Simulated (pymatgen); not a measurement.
# InGaSe₂: X-ray and neutron lines compared

InGaSe₂, tetragonal, space group I4cm (No. 108); a = 8.244 Å and c = 6.313 Å (computed by DFT). Both patterns were computed from this one structure by kinematic theory, for Cu Kα radiation (1.5418 Å) and neutrons of 2.52 Å (nuclear scattering alone). The axis Q = 4π sin θ/λ doesn’t depend on the wavelength, so lines of the same planes stand at the same place.

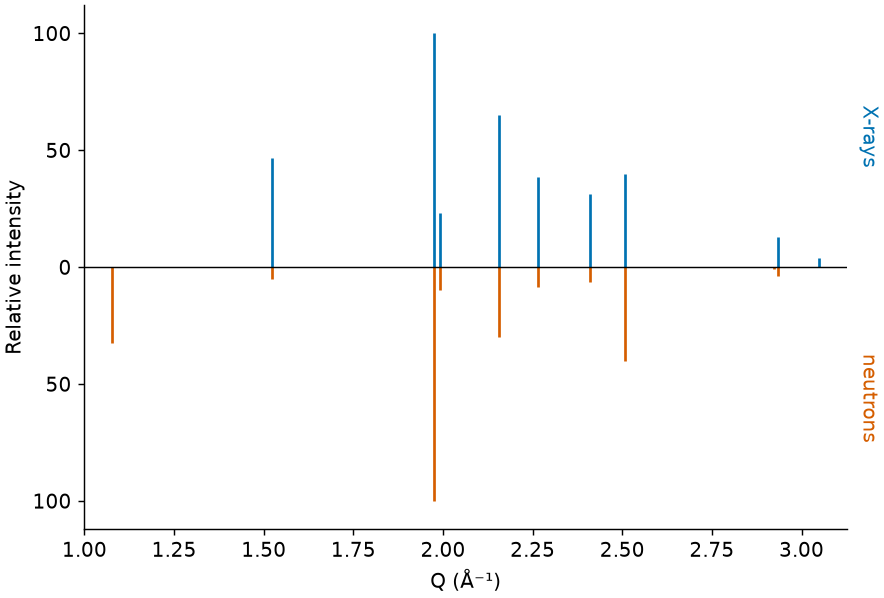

(211), at d = 3.184 Å, is the strongest line with both in the range shown. (200) goes from 47 % with X-rays to 5 % with neutrons. X-rays scatter from electrons, so In with 49 of them outweighs Ga with 31, and the atoms' scattering falls off towards high Q. Neutrons scatter from nuclei, without such a fall-off, and with scattering lengths that have nothing to do with the number of electrons: 4.1 fm for In, 8.0 fm for Se and 7.3 fm for Ga. The X-ray pattern was computed with B factors of 0.7 to 0.8 Å², the neutron pattern with B factors of 0.5 to 0.8 Å². Both patterns are scaled to their strongest line in the range shown; lines under about 1 % are missing. The structure is taken as given: this run doesn't tell whether it is the form that the compound takes at room conditions.

Wall times of the underlying runs (pymatgen, InGaSe2), all on 1 thread of Arm Neoverse V1, shared host:

| run | wall time |
| --- | --- |
| X-ray powder pattern | 1.6 s |
| neutron powder pattern | 1.6 s |
